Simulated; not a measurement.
# Relaxation around Cu on the Mg site in MgO

Cu on the Mg site in MgO, a crystal with space group Fm3̄m: charge state −1, in a supercell of 54 atoms. The atoms were relaxed with r²SCAN.

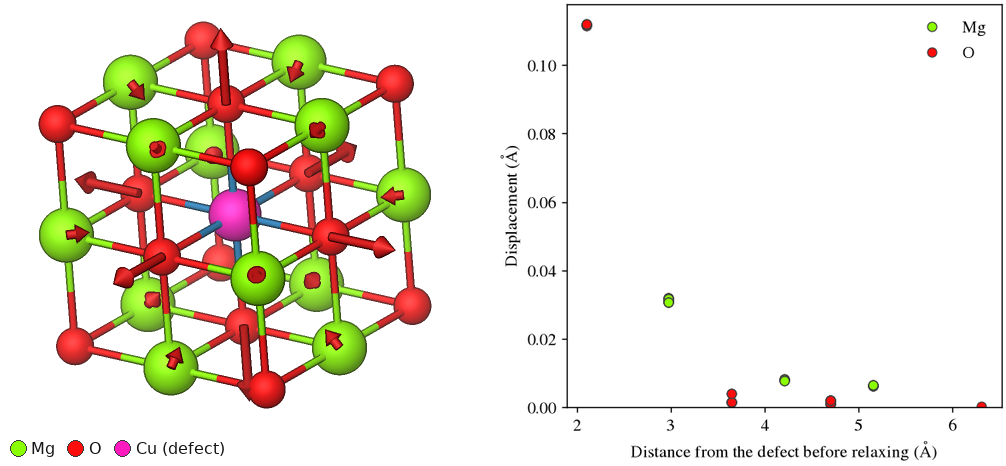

Left: the surroundings of the defect before relaxing, with arrows 13 times as long as the displacements. Right: how far each other atom moves.

The nearest neighbours of the Cu atom are six O. Their distance from it grows from 2.10 to 2.22 Å on average. The largest displacement of another atom is 0.11 Å; beyond 4.5 Å, half the shortest distance between a defect and its periodic image, no atom moves by more than 0.01 Å.

The run (relaxation of atoms, r2SCAN, Mg26CuO27, 54 atoms, charge -1, k-mesh 1×1×1, cutoff 500 eV) took 75 s on 4 threads of Arm Neoverse V2, shared host.
